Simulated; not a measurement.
# How the atoms sit in Ca₂AsI

Ca₂AsI in the trigonal space group R3̄m, with a = 4.267 Å and c = 21.615 Å. Cell and atoms were relaxed with LDA.

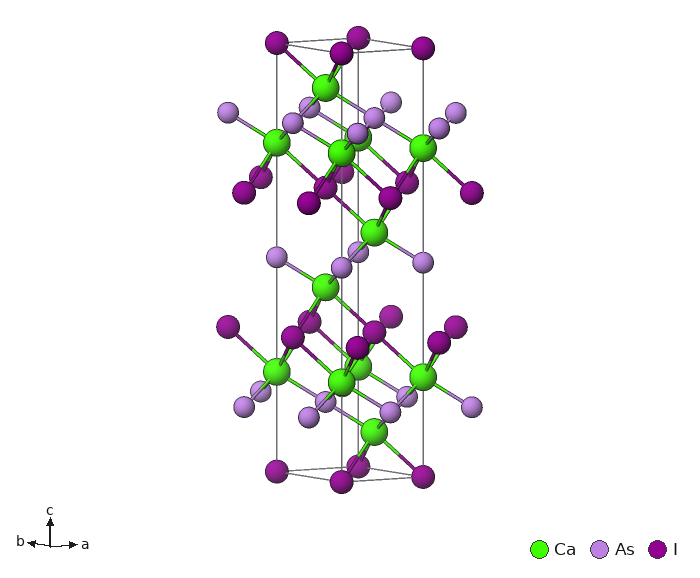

Thin lines mark the conventional cell. Atoms beyond the cell are drawn where they complete the neighbours of those inside.

Around each Ca lie three As and three I, at the corners of a distorted octahedron, three at 2.85 Å and three at 3.29 Å. Each As is bound to six Ca. Each I is bound to six Ca. The bonds link all atoms into one three-dimensional net.

With 3 formula units in a cell of 340.8 Å³ the density is 4.12 g/cm³. The structure is taken as given: this run doesn't tell whether it is the form that the compound takes at room conditions.

Run time: 54 s on 1 thread of AMD EPYC 7R43 (Zen 3), shared host (cell relaxation, LDA, Ca2AsI, 4 atoms, k-mesh 7×7×7, cutoff 420 eV).
